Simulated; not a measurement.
**Run report: B$_{2}$H$_{2}$F$_{2}$, geometry relaxation**

B$_{2}$H$_{2}$F$_{2}$, SMILES FBBF, computed with RKS PBE0-D4/def2-TZVP.

The geometry: PBE-D4/def2-SVP start.

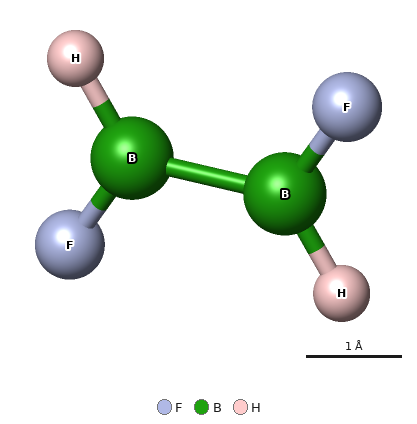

Figure 1. The starting structure (ball-and-stick view, seen at an oblique angle). Bond lengths as drawn: B–B 1.75 Å, B–F 1.33 Å and B–H 1.22 Å.

Input file:
```yaml
crystal:
  periodic: [false, false, false]
  atoms:
    - {symbol: F, position_ang: [-1.411075, 0.996510, -0.807009]}
    - {symbol: B, position_ang: [-0.167377, 0.754971, -0.389268]}
    - {symbol: B, position_ang: [0.180207, -0.775996, 0.375110]}
    - {symbol: F, position_ang: [1.425687, -1.017224, 0.787640]}
    - {symbol: H, position_ang: [0.646968, 1.649176, -0.582091]}
    - {symbol: H, position_ang: [-0.632410, -1.671337, 0.569518]}
basis:
  gaussian: {orbitals: def2-TZVP}
hamiltonian: {xc: pbe0, dispersion: d4}
relax: {f_tol: 0.005, max_steps: 150}
```

Launched with:
```bash
dft run in.yaml --threads 2 --pin off --events-out ev --progress --plain --max-ram 4352MiB
```

Output:
```
Functional definition: PBE0
  name "PBE0"
  cite "Adamo & Barone, J. Chem. Phys. 110, 6158 (1999) doi:10.1063/1.478522"
  cite "Perdew, Burke & Ernzerhof, Phys. Rev. Lett. 77, 3865 (1996) doi:10.1103/PhysRevLett.77.3865"
  parent pbe
  parameter a = 0.25
  parameter kappa = 0.804
  parameter beta = 0.06672455060314922
  exchange = (1 - a)*pbe_x(kappa = kappa, mu = beta*pi^2/3) + a*exact_x
  correlation = pbe_c(beta = beta)
738 factors; their error is unknown
mean field evaluation 1: about -6814.4479 eV, gradient 3.4e1 eV
mean field evaluation 2: about -6813.1788 eV, gradient 4.8e1 eV
mean field evaluation 4: about -6816.1464 eV, gradient 8.1e-1 eV
mean field evaluation 8: about -6816.1622 eV, gradient 2.4e-1 eV
mean field evaluation 16: about -6816.1623 eV, gradient 2.5e-5 eV
mean field -6816.16231308 eV, -250.4893448449 hartree, gradient 2.5e-5 eV, S^2 0.000000; 0 other end points of the search recorded, 0 dependent functions left out
the calculation of the forces begins
reference -6816.16234250 eV, -250.4893459262 hartree; 15, 15 occupied and 121, 121 virtual orbitals, 738 factors
relax step   1: F+E_penalty+E_count = -6816.21578057 eV  Δ(F+E_penalty+E_count) = +0.000e0 eV  max|allowed force component| = 4.999e-1 eV/Å  Δτ_max = 0.0000 Å  (26 SCF iters, accepted)
these checks for a lower state are left out or cut short: starts, cluster_reference, orbital_swaps, neighbouring_geometries, increment
738 factors; their error is unknown
mean field -6816.17861691 eV, -250.4899439998 hartree, gradient 2.1e-5 eV, S^2 0.000000; 0 other end points of the search recorded, 0 dependent functions left out
[... from here on the field's lines of each further geometry are left out, up to the last ...]
relax step   2: F+E_penalty+E_count = -6816.23212929 eV  Δ(F+E_penalty+E_count) = -1.635e-2 eV  max|allowed force component| = 1.653e-1 eV/Å  Δτ_max = 0.0152 Å  (29 SCF iters, accepted)
relax step   3: F+E_penalty+E_count = -6816.23309567 eV  Δ(F+E_penalty+E_count) = -9.664e-4 eV  max|allowed force component| = 9.263e-2 eV/Å  Δτ_max = 0.0106 Å  (31 SCF iters, accepted)
relax step   4: F+E_penalty+E_count = -6816.23445490 eV  Δ(F+E_penalty+E_count) = -1.359e-3 eV  max|allowed force component| = 1.590e-2 eV/Å  Δτ_max = 0.0517 Å  (29 SCF iters, accepted)
relax step   5: F+E_penalty+E_count = -6816.22288043 eV  Δ(F+E_penalty+E_count) = +1.157e-2 eV  max|allowed force component| = 6.807e-1 eV/Å  Δτ_max = 0.1961 Å  (34 SCF iters, rejected (line search))
relax step   6: F+E_penalty+E_count = -6816.23781469 eV  Δ(F+E_penalty+E_count) = -3.360e-3 eV  max|allowed force component| = 1.388e-1 eV/Å  Δτ_max = 0.0956 Å  (30 SCF iters, accepted)
relax step   7: F+E_penalty+E_count = -6816.24008011 eV  Δ(F+E_penalty+E_count) = -2.265e-3 eV  max|allowed force component| = 3.136e-1 eV/Å  Δτ_max = 0.0678 Å  (30 SCF iters, accepted)
relax step   8: F+E_penalty+E_count = -6816.24546473 eV  Δ(F+E_penalty+E_count) = -5.385e-3 eV  max|allowed force component| = 3.641e-1 eV/Å  Δτ_max = 0.0605 Å  (29 SCF iters, accepted)
relax step   9: F+E_penalty+E_count = -6816.24554255 eV  Δ(F+E_penalty+E_count) = -7.782e-5 eV  max|allowed force component| = 8.620e-1 eV/Å  Δτ_max = 0.1575 Å  (34 SCF iters, accepted)
relax step  10: F+E_penalty+E_count = -6816.27451867 eV  Δ(F+E_penalty+E_count) = -2.898e-2 eV  max|allowed force component| = 3.866e-1 eV/Å  Δτ_max = 0.0955 Å  (29 SCF iters, accepted)
relax step  11: F+E_penalty+E_count = -6816.28911980 eV  Δ(F+E_penalty+E_count) = -1.460e-2 eV  max|allowed force component| = 1.248e-1 eV/Å  Δτ_max = 0.0707 Å  (29 SCF iters, accepted)
relax step  12: F+E_penalty+E_count = -6816.27677608 eV  Δ(F+E_penalty+E_count) = +1.234e-2 eV  max|allowed force component| = 6.031e-1 eV/Å  Δτ_max = 0.0858 Å  (28 SCF iters, rejected (line search))
relax step  13: F+E_penalty+E_count = -6816.29398923 eV  Δ(F+E_penalty+E_count) = -4.869e-3 eV  max|allowed force component| = 1.166e-1 eV/Å  Δτ_max = 0.0429 Å  (28 SCF iters, accepted)
relax step  14: F+E_penalty+E_count = -6816.30260013 eV  Δ(F+E_penalty+E_count) = -8.611e-3 eV  max|allowed force component| = 1.147e-1 eV/Å  Δτ_max = 0.0995 Å  (29 SCF iters, accepted)
relax step  15: F+E_penalty+E_count = -6816.30423284 eV  Δ(F+E_penalty+E_count) = -1.633e-3 eV  max|allowed force component| = 1.917e-1 eV/Å  Δτ_max = 0.0983 Å  (30 SCF iters, accepted)
relax step  16: F+E_penalty+E_count = -6816.30690536 eV  Δ(F+E_penalty+E_count) = -2.673e-3 eV  max|allowed force component| = 1.044e-1 eV/Å  Δτ_max = 0.0365 Å  (29 SCF iters, accepted)
relax step  17: F+E_penalty+E_count = -6816.30749930 eV  Δ(F+E_penalty+E_count) = -5.939e-4 eV  max|allowed force component| = 3.944e-2 eV/Å  Δτ_max = 0.0094 Å  (30 SCF iters, accepted)
relax step  18: F+E_penalty+E_count = -6816.30763356 eV  Δ(F+E_penalty+E_count) = -1.343e-4 eV  max|allowed force component| = 5.780e-3 eV/Å  Δτ_max = 0.0033 Å  (29 SCF iters, accepted)
relax step  19: F+E_penalty+E_count = -6816.30763818 eV  Δ(F+E_penalty+E_count) = -4.614e-6 eV  max|allowed force component| = 7.162e-3 eV/Å  Δτ_max = 0.0019 Å  (30 SCF iters, accepted)
the calculation of the forces begins
reference -6816.25378783 eV, -250.4927064800 hartree; 15, 15 occupied and 121, 121 virtual orbitals, 738 factors
relax step  20: F+E_penalty+E_count = -6816.30763980 eV  Δ(F+E_penalty+E_count) = -1.621e-6 eV  max|allowed force component| = 1.487e-4 eV/Å  Δτ_max = 0.0003 Å  (19 SCF iters, accepted)
738 factors; their error is unknown
mean field evaluation 160: about -6816.2538 eV, gradient 5.6e-3 eV
```

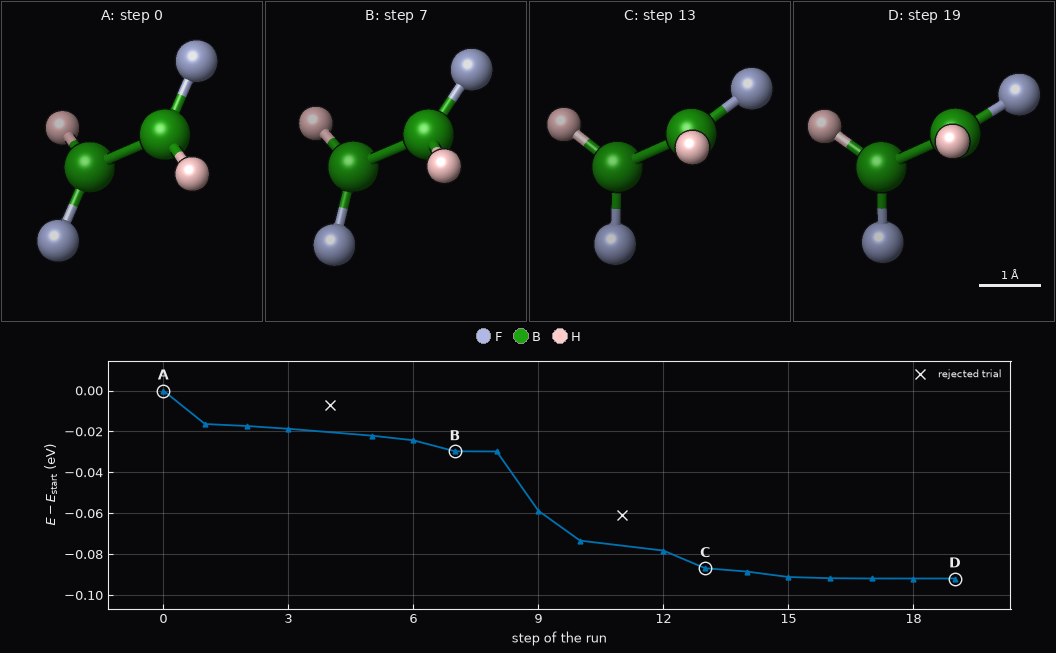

Figure 2. Frames of the relaxation (ball-and-stick view, seen at a tilt) above the curves, on which the letters mark them (the first geometry is step 0 here and step 1 in the log).

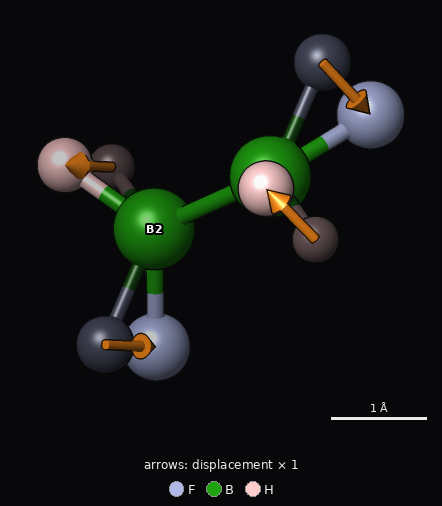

Figure 3. Start (faint) and end (solid) with the displacements as orange arrows, at true length (ball-and-stick view, seen at a tilt). The two geometries are laid on each other by the best rigid fit. The energy falls by 0.092 eV in 19 geometry steps. Largest force component: 0.5 eV/Å at the start, 0.00015 eV/Å at the end. The line search rejected the trial steps at points 4, 11 (counted from 0) and went back. The largest moves after the best rigid fit, 0.81 Å, are those of F1 and F4. Largest moves by element: F 0.81 Å, H 0.79 Å, B 0.03 Å. Distances before and after: B2–B3 1.746 → 1.713 Å, B2–H5 1.225 → 1.205 Å, B3–F4 1.334 → 1.326 Å. (Atoms are counted from 1 in the order of the input.)

```
mean field -6816.25375928 eV, -250.4927054307 hartree, gradient 8.4e-5 eV, S^2 0.000000; 1 other end points of the search recorded, 0 dependent functions left out
the calculation of the forces begins
reference -6816.25378783 eV, -250.4927064800 hartree; 15, 15 occupied and 121, 121 virtual orbitals, 738 factors
Total energy: -6816.30766835 eV, -250.4946865526 hartree
Atom 0 at    -0.955023     0.783346    -1.439964 Å, force     0.000037    -0.000046     0.000083 eV/Å
Atom 1 at    -0.181318     0.745228    -0.364026 Å, force    -0.000149     0.000115    -0.000133 eV/Å
Atom 2 at     0.185410    -0.748878     0.388530 Å, force     0.000108    -0.000127     0.000077 eV/Å
Atom 3 at     1.301657    -1.397157     0.086142 Å, force    -0.000012     0.000053    -0.000006 eV/Å
Atom 4 at     0.196236     1.812925     0.048714 Å, force     0.000071    -0.000029     0.000026 eV/Å
Atom 5 at    -0.504962    -1.259363     1.234504 Å, force    -0.000055     0.000035    -0.000047 eV/Å
Dipole moment:    -0.037501     0.066801     0.150903 e Å
```

Trajectory as extended XYZ (Å, eV, eV/Å), 20 frames, from step=1 to step=20:
```
6
Properties=species:S:1:pos:R:3:forces:R:3 step=1 energy=-6816.21578
F    -1.4111    0.9965   -0.8070    0.4999  -0.1256   0.1804
B    -0.1674    0.7550   -0.3893   -0.0607   0.3519  -0.1682
B     0.1802   -0.7760    0.3751    0.0631  -0.3532   0.1600
F     1.4257   -1.0172    0.7876   -0.4989   0.1242  -0.1741
H     0.6470    1.6492   -0.5821   -0.3399  -0.3455   0.0683
H    -0.6324   -1.6713    0.5695    0.3364   0.3482  -0.0663
6
Properties=species:S:1:pos:R:3:forces:R:3 step=2 energy=-6816.23213
F    -1.3999    0.9894   -0.7997    0.1653  -0.0218   0.0537
B    -0.1610    0.7534   -0.3875   -0.0912   0.0955  -0.0821
B     0.1749   -0.7757    0.3700    0.0898  -0.0898   0.0932
F     1.4138   -1.0096    0.7836   -0.1640   0.0182  -0.0584
H     0.6392    1.6387   -0.5796   -0.0900  -0.1053   0.0280
H    -0.6251   -1.6601    0.5670    0.0901   0.1032  -0.0345
6
Properties=species:S:1:pos:R:3:forces:R:3 step=3 energy=-6816.23310
F    -1.3966    0.9886   -0.8015    0.0138  -0.0140  -0.0105
B    -0.1620    0.7516   -0.3888   -0.0434   0.0327   0.0653
B     0.1742   -0.7704    0.3792    0.0545  -0.0473  -0.0926
F     1.4126   -1.0128    0.7781   -0.0211   0.0202   0.0221
H     0.6345    1.6319   -0.5759    0.0227   0.0097  -0.0219
H    -0.6206   -1.6529    0.5627   -0.0266  -0.0013   0.0375
6
Properties=species:S:1:pos:R:3:forces:R:3 step=4 energy=-6816.23445
F    -1.3839    0.9690   -0.8471    0.0017  -0.0062  -0.0042
B    -0.1630    0.7543   -0.3852   -0.0015  -0.0159   0.0068
B     0.1756   -0.7733    0.3750    0.0015   0.0148  -0.0086
F     1.4218   -1.0330    0.7351    0.0020   0.0013  -0.0068
H     0.6226    1.6530   -0.5336    0.0029   0.0007   0.0082
H    -0.6312   -1.6340    0.6097   -0.0065   0.0052   0.0047
6
Properties=species:S:1:pos:R:3:forces:R:3 step=5 energy=-6816.22288 accepted=F
F    -1.3342    0.8947   -1.0216    0.6807   0.0118   0.3692
B    -0.1678    0.7632   -0.3728   -0.3040  -0.0230  -0.3978
B     0.1803   -0.7795    0.3681    0.0752  -0.0287   0.3339
F     1.4571   -1.1127    0.5679   -0.5366   0.0382  -0.1437
H     0.5749    1.7288   -0.3710   -0.3126  -0.2263   0.0280
H    -0.6683   -1.5585    0.7833    0.3972   0.2280  -0.1896
6
Properties=species:S:1:pos:R:3:forces:R:3 step=6 energy=-6816.23782
F    -1.3586    0.9323   -0.9317    0.1388  -0.0037   0.0535
B    -0.1651    0.7574   -0.3804   -0.0454  -0.0563  -0.0703
B     0.1777   -0.7746    0.3738   -0.0131   0.0518   0.0724
F     1.4383   -1.0723    0.6521   -0.0919  -0.0069  -0.0536
H     0.5977    1.6879   -0.4528   -0.0649  -0.0252   0.0237
H    -0.6480   -1.5946    0.6929    0.0764   0.0404  -0.0258
6
Properties=species:S:1:pos:R:3:forces:R:3 step=7 energy=-6816.24008
F    -1.3377    0.9063   -0.9908    0.3136   0.0031   0.1427
B    -0.1662    0.7589   -0.3766   -0.1445  -0.0538  -0.1507
B     0.1780   -0.7736    0.3755    0.0531   0.0276   0.1133
F     1.4472   -1.1005    0.5920   -0.2497   0.0084  -0.0753
H     0.5778    1.7108   -0.3964   -0.1325  -0.0659   0.0189
H    -0.6571   -1.5659    0.7502    0.1600   0.0805  -0.0489
6
Properties=species:S:1:pos:R:3:forces:R:3 step=8 energy=-6816.24546
F    -1.3138    0.8851   -1.0410    0.3641   0.0106   0.1608
B    -0.1653    0.7571   -0.3774   -0.2036  -0.0370  -0.1323
B     0.1774   -0.7714    0.3772    0.1378   0.0126   0.0888
F     1.4495   -1.1268    0.5376   -0.3271   0.0193  -0.0655
H     0.5534    1.7286   -0.3441   -0.1402  -0.0808  -0.0064
H    -0.6591   -1.5367    0.8017    0.1691   0.0753  -0.0455
6
Properties=species:S:1:pos:R:3:forces:R:3 step=9 energy=-6816.24554
F    -1.2404    0.8321   -1.1693    0.6686   0.0246   0.4917
B    -0.1734    0.7614   -0.3551   -0.3499   0.0364  -0.4199
B     0.1713   -0.7548    0.4033    0.5556  -0.2634  -0.1104
F     1.4441   -1.1917    0.3942   -0.8619   0.2347   0.0471
H     0.4944    1.7663   -0.2352   -0.2409  -0.1249  -0.0217
H    -0.6540   -1.4773    0.9160    0.2285   0.0926   0.0132
6
Properties=species:S:1:pos:R:3:forces:R:3 step=10 energy=-6816.27452
F    -1.1715    0.8035   -1.2290    0.2889   0.0722   0.2154
B    -0.1685    0.7597   -0.3500   -0.2385  -0.0187  -0.2413
B     0.1658   -0.7511    0.4025    0.3495  -0.1134  -0.0723
F     1.4103   -1.2258    0.3116   -0.3866   0.0620   0.0666
H     0.4372    1.7880   -0.1724   -0.1066  -0.0476   0.0086
H    -0.6314   -1.4382    0.9911    0.0933   0.0455   0.0230
6
Properties=species:S:1:pos:R:3:forces:R:3 step=11 energy=-6816.28912
F    -1.1334    0.8049   -1.2763    0.0839   0.0179   0.0689
B    -0.1756    0.7545   -0.3579    0.0010  -0.0513  -0.0802
B     0.1762   -0.7520    0.3965    0.0634  -0.0160  -0.0853
F     1.3943   -1.2665    0.2696   -0.1248   0.0284   0.0206
H     0.3884    1.7922   -0.1216   -0.0585   0.0124   0.0243
H    -0.6079   -1.3970    1.0435    0.0350   0.0087   0.0517
6
Properties=species:S:1:pos:R:3:forces:R:3 step=12 energy=-6816.27678 accepted=F
F    -1.0949    0.8124   -1.3171    0.2307  -0.0082   0.0237
B    -0.1486    0.7515   -0.3819   -0.6031  -0.0204   0.0441
B     0.1624   -0.7696    0.3729    0.5275   0.1224   0.1853
F     1.3735   -1.3061    0.2343   -0.2094  -0.0169  -0.0646
H     0.3242    1.8200   -0.0720    0.1125  -0.1851  -0.0182
H    -0.5745   -1.3721    1.1178   -0.0583   0.1082  -0.1703
6
Properties=species:S:1:pos:R:3:forces:R:3 step=13 energy=-6816.29399
F    -1.1127    0.8007   -1.3027    0.0816   0.0246   0.0578
B    -0.1765    0.7496   -0.3626    0.0008  -0.0278  -0.0637
B     0.1796   -0.7521    0.3903    0.0489  -0.0170  -0.0512
F     1.3868   -1.2854    0.2429   -0.1166   0.0145   0.0176
H     0.3621    1.7918   -0.0879   -0.0609   0.0162   0.0006
H    -0.5972   -1.3686    1.0739    0.0462  -0.0105   0.0389
6
Properties=species:S:1:pos:R:3:forces:R:3 step=14 energy=-6816.30260
F    -1.0458    0.7923   -1.3688    0.0996  -0.0081   0.0793
B    -0.1757    0.7471   -0.3659   -0.0508   0.0941  -0.0312
B     0.1824   -0.7506    0.3894    0.0395  -0.1049   0.0085
F     1.3532   -1.3391    0.1704   -0.1147   0.0481   0.0181
H     0.2885    1.8106   -0.0235   -0.0506  -0.0976  -0.0264
H    -0.5606   -1.3242    1.1523    0.0770   0.0684  -0.0483
6
Properties=species:S:1:pos:R:3:forces:R:3 step=15 energy=-6816.30423
F    -0.9807    0.7885   -1.4309    0.1268   0.0193   0.1849
B    -0.1846    0.7430   -0.3656   -0.0490   0.0876  -0.1783
B     0.1816   -0.7543    0.3796    0.0669  -0.0708   0.1917
F     1.3223   -1.3803    0.1077   -0.1714   0.0547   0.0093
H     0.2236    1.8104    0.0385   -0.0790  -0.1336  -0.0496
H    -0.5201   -1.2711    1.2245    0.1057   0.0429  -0.1580
6
Properties=species:S:1:pos:R:3:forces:R:3 step=16 energy=-6816.30691
F    -0.9509    0.7801   -1.4441    0.0074   0.0289   0.0146
B    -0.1829    0.7425   -0.3636   -0.0087   0.0572  -0.0196
B     0.1817   -0.7498    0.3861   -0.0413   0.0094   0.1044
F     1.3007   -1.3894    0.0798    0.0224  -0.0567   0.0027
H     0.1986    1.8100    0.0540   -0.0313  -0.0452  -0.0330
H    -0.5051   -1.2574    1.2418    0.0514   0.0063  -0.0690
6
Properties=species:S:1:pos:R:3:forces:R:3 step=17 energy=-6816.30750
F    -0.9557    0.7814   -1.4393    0.0132   0.0036   0.0126
B    -0.1807    0.7449   -0.3639   -0.0118   0.0390   0.0108
B     0.1849   -0.7480    0.3902   -0.0394  -0.0170   0.0107
F     1.3016   -1.3930    0.0846    0.0187  -0.0192   0.0090
H     0.1993    1.8138    0.0477   -0.0112  -0.0261  -0.0183
H    -0.5074   -1.2629    1.2346    0.0305   0.0197  -0.0248
6
Properties=species:S:1:pos:R:3:forces:R:3 step=18 energy=-6816.30763
F    -0.9549    0.7825   -1.4396    0.0007   0.0025   0.0017
B    -0.1813    0.7457   -0.3635    0.0000  -0.0058   0.0010
B     0.1850   -0.7489    0.3892    0.0008   0.0049  -0.0038
F     1.3015   -1.3962    0.0857   -0.0017  -0.0009   0.0025
H     0.1971    1.8138    0.0477   -0.0014  -0.0016  -0.0006
H    -0.5055   -1.2609    1.2343    0.0016   0.0009  -0.0008
6
Properties=species:S:1:pos:R:3:forces:R:3 step=19 energy=-6816.30764
F    -0.9549    0.7835   -1.4400   -0.0001  -0.0016   0.0003
B    -0.1813    0.7450   -0.3640   -0.0006   0.0072  -0.0033
B     0.1855   -0.7487    0.3884    0.0006  -0.0071   0.0034
F     1.3016   -1.3973    0.0862    0.0003   0.0014  -0.0009
H     0.1960    1.8128    0.0488    0.0004  -0.0010   0.0009
H    -0.5048   -1.2592    1.2346   -0.0005   0.0012  -0.0004
6
Properties=species:S:1:pos:R:3:forces:R:3 step=20 energy=-6816.30764
F    -0.9550    0.7833   -1.4400    0.0000   0.0000   0.0001
B    -0.1813    0.7452   -0.3640   -0.0001   0.0001  -0.0001
B     0.1854   -0.7489    0.3885    0.0001  -0.0001   0.0001
F     1.3017   -1.3972    0.0861    0.0000   0.0001   0.0000
H     0.1962    1.8129    0.0487    0.0001   0.0000   0.0000
H    -0.5050   -1.2594    1.2345   -0.0001   0.0000   0.0000
```

Key numbers:

| quantity | value |
| --- | --- |
| outcome | converged |
| total energy | −6816.3077 eV |
| mean-field energy | −6816.2538 eV |
| dispersion energy | −0.0539 eV |
| SCF solution under orbital rotations | stable |
| largest force (length of the vector) at the end | under 0.001 eV/Å |
| dipole moment | 0.81 D |
| hardware | 2 threads of Arm Neoverse V2, 23 GiB of memory available, shared host |
| wall time | 28 s (CPU time 54 s) |
| peak memory | 0.2 GiB |
